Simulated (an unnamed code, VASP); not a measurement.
# Ge2Sb2Te5: VASP beside the unnamed code

Aim: how closely do two programs agree when they are given the same cell, functional and k mesh? Other levels of theory on this material are compared in a session of their own. Valence electrons are named where the data sets of a main pair hold unlike numbers.

Main program and level: unnamed code; plane waves, with VASP 6.6.1 beside it; band structure at PBE.

## 1. Set-up

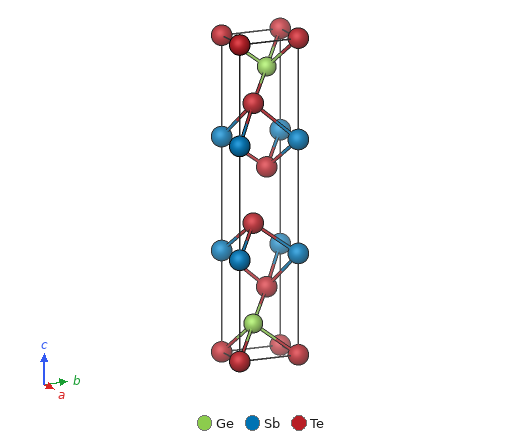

Start, viewed slightly off an axis; germanium green, antimony blue, tellurium red. Bonds to atoms that aren't drawn are left out. Some periodic images of atoms are drawn too.

Structure file:

```xyz
9
Lattice="4.2941 0.0000 0.0000 -2.1470 3.7188 0.0000 0.0000 0.0000 17.1013" Properties=species:S:1:pos:R:3 pbc="T T T"
Ge    0.0000    2.4792   15.3417
Ge    2.1470    1.2396    1.7596
Sb    0.0000    0.0000   11.6278
Sb    0.0000    0.0000    5.4736
Te    0.0000    0.0000    0.0000
Te    2.1470    1.2396   13.6547
Te    0.0000    2.4792    3.4466
Te    0.0000    2.4792    9.9206
Te    2.1470    1.2396    7.1807
```

## 2. VASP: band structure, PBE

Levels along a path test the potential and the projectors away from the mesh points.

Lines of VASP's logs that name or quote its potential files are left out.

Contents of INCAR:

```
SYSTEM = Ge2Sb2Te5
PREC = Accurate
ENCUT = 410
EDIFF = 1E-06
NELM = 100
ISMEAR = 0
SIGMA = 0.02
LREAL = .FALSE.
ALGO = Normal
GGA = PE
NBANDS = 56
LORBIT = 11
LWAVE = .FALSE.
LCHARG = .FALSE.
KPAR = 2
NCORE = 4
```

Contents of POSCAR:

```
Ge2Sb2Te5
1.0
    4.2940644248      0.0000000000      0.0000000000
   -2.1470322124      3.7187688774      0.0000000000
    0.0000000000      0.0000000000     17.1013460000
Ge Sb Te
2 2 5
Direct
    0.3333333300      0.6666666700      0.8971050000
    0.6666666700      0.3333333300      0.1028950000
    0.0000000000      0.0000000000      0.6799320000
    0.0000000000      0.0000000000      0.3200680000
    0.0000000000      0.0000000000      0.0000000000
    0.6666666700      0.3333333300      0.7984580000
    0.3333333300      0.6666666700      0.2015420000
    0.3333333300      0.6666666700      0.5801080000
    0.6666666700      0.3333333300      0.4198920000
```

Contents of KPOINTS:

```
Automatic mesh
0
Gamma
4 4 1
0 0 0
```

Contents of KPOINTS_OPT:

```
Line mode
12
Line-mode
Reciprocal
  0.00000000   0.00000000   0.00000000 GAMMA
  0.50000000   0.00000000   0.00000000 M

  0.50000000   0.00000000   0.00000000 M
  0.33333333   0.33333333   0.00000000 K

  0.33333333   0.33333333   0.00000000 K
  0.00000000   0.00000000   0.00000000 GAMMA

  0.00000000   0.00000000   0.00000000 GAMMA
  0.00000000   0.00000000   0.50000000 A

  0.00000000   0.00000000   0.50000000 A
  0.50000000   0.00000000   0.50000000 L

  0.50000000   0.00000000   0.50000000 L
  0.33333333   0.33333333   0.50000000 H

  0.33333333   0.33333333   0.50000000 H
  0.00000000   0.00000000   0.50000000 A

  0.50000000   0.00000000   0.50000000 L
  0.50000000   0.00000000   0.00000000 M

  0.33333333   0.33333333   0.00000000 K
  0.33333333   0.33333333   0.50000000 H
```

The projector-augmented-wave data sets are Ge_d, Sb and Te (PBE family, release 64).

Started as:

```bash
mpirun -np 8 vasp_std
```

Numbers of over 12 decimals in the logs are rounded to 6 here.

The program printed:

```text
[banner, memory and clock lines left out]
running    8 mpi-ranks, on    1 nodes
 distrk:  each k-point on    4 cores,    2 groups
 distr:  one band on    4 cores,    1 groups

 POSCAR found type information on POSCAR GeSbTe
 POSCAR found :  3 types and       9 ions
 LDA part: xc-table for (Slater+PW92), standard interpolation
 POSCAR, INCAR and KPOINTS ok, starting setup
 FFT: planning ... GRIDC
 FFT: planning ... GRID_SOFT
 FFT: planning ... GRID
 WAVECAR not read
 entering main loop
       N       E                     dE             d eps       ncg     rms          rms(c)
DAV:   1     0.528227822894E+03    0.52823E+03   -0.22996E+04   592   0.142E+03
DAV:   2     0.532306577267E+02   -0.47500E+03   -0.44403E+03   472   0.488E+02
DAV:   3    -0.291671564648E+02   -0.82398E+02   -0.80320E+02   544   0.115E+02
DAV:   4    -0.341297350490E+02   -0.49626E+01   -0.49348E+01   520   0.351E+01
DAV:   5    -0.342776307680E+02   -0.14790E+00   -0.14784E+00   576   0.634E+00    0.109E+01
DAV:   6    -0.340761313894E+02    0.20150E+00   -0.61758E-01   552   0.325E+00    0.683E+00
DAV:   7    -0.342565223723E+02   -0.18039E+00   -0.10803E+00   536   0.388E+00    0.262E+00
DAV:   8    -0.340753794577E+02    0.18114E+00   -0.80355E-01   528   0.314E+00    0.585E-01
DAV:   9    -0.340726492159E+02    0.27302E-02   -0.71433E-02   512   0.948E-01    0.527E-01
DAV:  10    -0.340731603795E+02   -0.51116E-03   -0.80522E-03   584   0.257E-01    0.441E-01
DAV:  11    -0.340731183225E+02    0.42057E-04   -0.23751E-04   552   0.621E-02    0.369E-01
DAV:  12    -0.340732834929E+02   -0.16517E-03   -0.36560E-04   504   0.667E-02    0.210E-01
DAV:  13    -0.340732623859E+02    0.21107E-04   -0.12389E-04   512   0.319E-02    0.136E-01
DAV:  14    -0.340732568832E+02    0.55027E-05   -0.98787E-06   496   0.102E-02    0.113E-01
DAV:  15    -0.340732562255E+02    0.65768E-06   -0.54026E-07   312   0.302E-03
   1 F= -.34073256E+02 E0= -.34073256E+02  d E =-.619122E-15
 Start KPOINTS_OPT (optional k-point list driver)
k-point batch [1-4\108]
       N       E                     dE             ncg
DAV:   1     0.103232429769E+04    0.53293E+03      584
DAV:   2    -0.877926451506E+03   -0.19103E+04      480
DAV:   3    -0.122498421239E+04   -0.34706E+03      536
DAV:   4    -0.124647762321E+04   -0.21493E+02      536
DAV:   5    -0.124709902275E+04   -0.62140E+00      560
DAV:   6    -0.124712717451E+04   -0.28152E-01      584
DAV:   7    -0.124712819373E+04   -0.10192E-02      616
DAV:   8    -0.124712821834E+04   -0.24616E-04      560
DAV:   9    -0.124712821942E+04   -0.10775E-05      416
DAV:  10    -0.124712821950E+04   -0.78587E-07      320
[...]
k-point batch [105-108\108]
       N       E                     dE             ncg
DAV:   1     0.797294586021E+03   -0.66082E+04      592
DAV:   2    -0.108869016071E+04   -0.18860E+04      496
DAV:   3    -0.140941123703E+04   -0.32072E+03      536
DAV:   4    -0.142791433528E+04   -0.18503E+02      560
DAV:   5    -0.142847886031E+04   -0.56453E+00      504
DAV:   6    -0.142850654220E+04   -0.27682E-01      584
DAV:   7    -0.142850794334E+04   -0.14011E-02      584
DAV:   8    -0.142850796591E+04   -0.22570E-04      592
DAV:   9    -0.142850796672E+04   -0.80905E-06      368
```

Hardware: 8 MPI ranks of Intel Xeon Platinum 8488C (Sapphire Rapids), shared host.

From OUTCAR (step 2):

```text
ion  position               nearest neighbor table
   1  0.333  0.667  0.897-   6 3.00   6 3.00   6 3.00   5 3.04   5 3.04   5 3.04
   2  0.667  0.333  0.103-   7 3.00   7 3.00   7 3.00   5 3.04   5 3.04   5 3.04
   3  0.000  0.000  0.680-   8 3.01   8 3.01   8 3.01   6 3.20   6 3.20   6 3.20
   4  0.000  0.000  0.320-   9 3.01   9 3.01   9 3.01   7 3.20   7 3.20   7 3.20
   5  0.000  0.000  0.000-   1 3.04   2 3.04   2 3.04   1 3.04   2 3.04   1 3.04
   6  0.667  0.333  0.798-   1 3.00   1 3.00   1 3.00   3 3.20   3 3.20   3 3.20
   7  0.333  0.667  0.202-   2 3.00   2 3.00   2 3.00   4 3.20   4 3.20   4 3.20
   8  0.333  0.667  0.580-   3 3.01   3 3.01   3 3.01
   9  0.667  0.333  0.420-   4 3.01   4 3.01   4 3.01

  LATTYP: Found a hexagonal cell.
 ALAT       =     4.2940644248
 C/A-ratio  =     3.9825545936

 Subroutine GETGRP returns: Found 12 space group operations
 (whereof 12 operations were pure point group operations)

The static configuration has the point symmetry D_3d.

 Found      4 irreducible k-points:

   k-points           NKPTS =      4   k-points in BZ     NKDIM =      4   number of bands    NBANDS=     56

   dimension x,y,z NGX =    28 NGY =   28 NGZ =  120
   dimension x,y,z NGXF=    56 NGYF=   56 NGZF=  240

   ENCUT  =  410.0 eV  30.13 Ry    5.49 a.u.   7.09  7.09 28.23*2*pi/ulx,y,z

   NELECT =      68.0000    total number of electrons

 k-points in reciprocal lattice and weights: Automatic mesh
   0.00000000  0.00000000  0.00000000       0.062
   0.25000000 -0.00000000  0.00000000       0.375
   0.50000000 -0.00000000  0.00000000       0.188
   0.25000000  0.25000000  0.00000000       0.375

 average (electrostatic) potential at core
       1 -73.4643       2 -73.4643       3 -87.4065       4 -87.4065       5 -88.2820
       6 -88.3927       7 -88.3927       8 -88.6285       9 -88.6285

 E-fermi :   6.3882

 k-point     1 :       0.0000    0.0000    0.0000
  band No.  band energies     occupation
    ...
     30       4.9505      2.00000
     31       4.9505      2.00000
     32       5.0710      2.00000
     33       5.3847      2.00000
     34       6.2266      2.00000
     35       6.4948      0.00000
     36       6.4948      0.00000
     37       6.5393      0.00000
     38       7.1403      0.00000
     39       7.1403      0.00000
    ...

 k-point     2 :       0.2500   -0.0000    0.0000
  band No.  band energies     occupation
    ...
     30       4.4322      2.00000
     31       4.6701      2.00000
     32       5.0407      2.00000
     33       5.5410      2.00000
     34       5.7111      2.00000
     35       6.9252      0.00000
     36       7.0138      0.00000
     37       7.1870      0.00000
     38       7.8016      0.00000
     39       7.8049      0.00000
    ...

 k-point     3 :       0.5000   -0.0000    0.0000
  band No.  band energies     occupation
    ...
     30       4.1778      2.00000
     31       4.5906      2.00000
     32       4.6884      2.00000
     33       4.9177      2.00000
     34       5.3933      2.00000
     35       6.6775      0.00000
     36       7.1785      0.00000
     37       7.2431      0.00000
     38       7.4876      0.00000
     39       7.4936      0.00000
    ...

  Total        0.2191026      0.2191026     -0.5663380      0.0000000      0.0000000      0.0000000
  in kB        1.2854644      1.2854644     -3.3226777      0.0000000      0.0000000      0.0000000
  external PRESSURE =      -0.2505830 kB  Pullay stress =       0.0000000 kB

  energy-cutoff  :      410.00
  volume of cell :      273.09
      direct lattice vectors                 reciprocal lattice vectors
     4.294064425  0.000000000  0.000000000     0.232879599  0.134453099  0.000000000
    -2.147032212  3.718768877  0.000000000     0.000000000  0.268906198  0.000000000
     0.000000000  0.000000000 17.101346000     0.000000000  0.000000000  0.058474929

 POSITION                                       TOTAL-FORCE (eV/Angst)
 -----------------------------------------------------------------------------------
     -0.00000      2.47918     15.34170         0.000000      0.000000      0.029919
      2.14703      1.23959      1.75964         0.000000      0.000000     -0.029919
      0.00000      0.00000     11.62775        -0.000000     -0.000000     -0.031561
      0.00000      0.00000      5.47359        -0.000000      0.000000      0.031561
      0.00000      0.00000      0.00000        -0.000000      0.000000     -0.000000
      2.14703      1.23959     13.65471         0.000000      0.000000      0.102057
     -0.00000      2.47918      3.44664        -0.000000      0.000000     -0.102057
     -0.00000      2.47918      9.92063         0.000000     -0.000000      0.160771
      2.14703      1.23959      7.18072        -0.000000      0.000000     -0.160771
 -----------------------------------------------------------------------------------
    total drift:                                0.000000      0.000000      0.000000

  FREE ENERGIE OF THE ION-ELECTRON SYSTEM (eV)
  ---------------------------------------------------
  free  energy   TOTEN  =       -34.0732562255 eV

  energy  without entropy=      -34.0732562255  energy(sigma->0) =      -34.07325623

 total charge
# of ion       s       p       d       tot
------------------------------------------
    1        1.332   0.739  10.009  12.079
    2        1.332   0.739  10.009  12.079
    3        1.291   0.964   0.048   2.303
    4        1.291   0.964   0.048   2.303
    5        1.383   1.930   0.030   3.343
    6        1.389   1.930   0.032   3.350
    7        1.389   1.930   0.032   3.350
    8        1.412   1.888   0.029   3.329
    9        1.412   1.888   0.029   3.329
--------------------------------------------------
tot         12.231  12.971  20.264  45.466

[... 1 further part left out ...]
```

Spin-orbit coupling is off here; with elements this heavy it splits and shifts levels by tenths of an eV or more.

[end of part 1 of 2]

[Lines on the potential files, build, host, timing and source positions are cut from VASP's logs without a mark.]

[Logs are printed without paths, hosts, clocks, repeated set-up lines and the standing remarks that a program may print on its own settings, such as how far it seeks lower states.]

[Hosts, paths, dates, database ids (printed as entryN), source tags and the programs' standing remarks are cut or masked in the printed files.]
